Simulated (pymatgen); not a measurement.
# EuBr₂ with part of its Br replaced by F

EuBr₂ in the tetragonal space group P4₂/mnm, with a = 7.080 Å and c = 4.587 Å (computed by DFT). Kinematic patterns for Co Kα radiation (1.7903 Å), with 5 %, 40 % and 50 % of the Br atoms replaced at random by F. Each pattern is scaled to its strongest line.

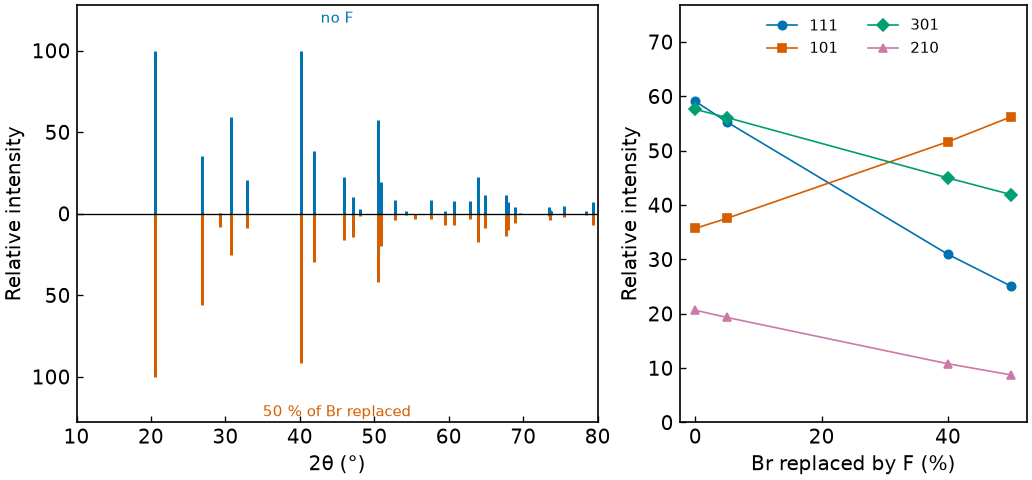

(111) at 30.69° changes most, from 59 % of the strongest line to 25 %. F has 9 electrons, Br 35, so the site scatters X-rays less strongly, and lines in which it adds to or cancels the other atoms grow or fade. The cell was kept fixed, so the lines stay where they are; in a real solid solution the lattice constants would change too and shift them. Whether EuBr₂ takes this structure at room conditions isn't tested here.

Run times and hardware (pymatgen, X-ray powder pattern, EuBr2): 4 runs, 1.5 s each, on 1 thread of Arm Neoverse V1, shared host.
